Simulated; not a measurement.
# Heat capacity of NbH₂ from its phonons

NbH₂, cubic, space group Fm3̄m (No. 225), a = 4.518 Å. The phonons behind the curve were computed with PBEsol from force constants that density-functional perturbation theory gave on 4 × 4 × 4 wavevectors (a plane-wave cutoff of 420 eV and 16 × 16 × 16 k-points), at the computed lattice constants.

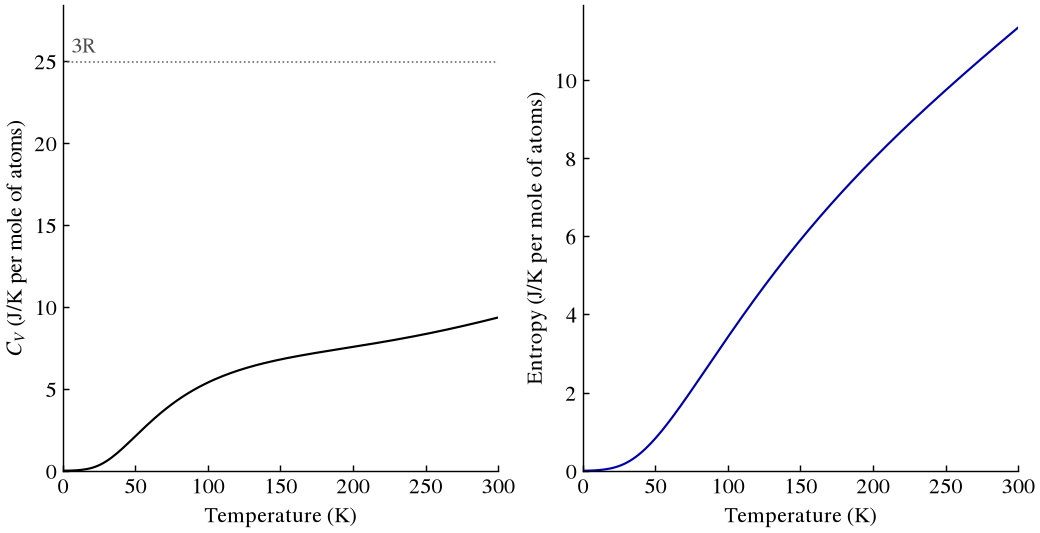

At 300 K the heat capacity is 9.4 J/K per mole of atoms, 38 % of the classical 3R = 24.9. The highest phonon frequency is 1402 cm⁻¹, which corresponds to 2016 K: far below that temperature the stiffest modes are hardly excited. The vibrational entropy at 300 K is 11.3 J/K per mole of atoms. All of this is harmonic, at constant volume.

The run (DFPT phonons, PBEsol, NbH2, 3 atoms, k-mesh 16×16×16, cutoff 420 eV, q-mesh 4×4×4) took 3 min on 4 threads of Arm Neoverse V2, shared host.
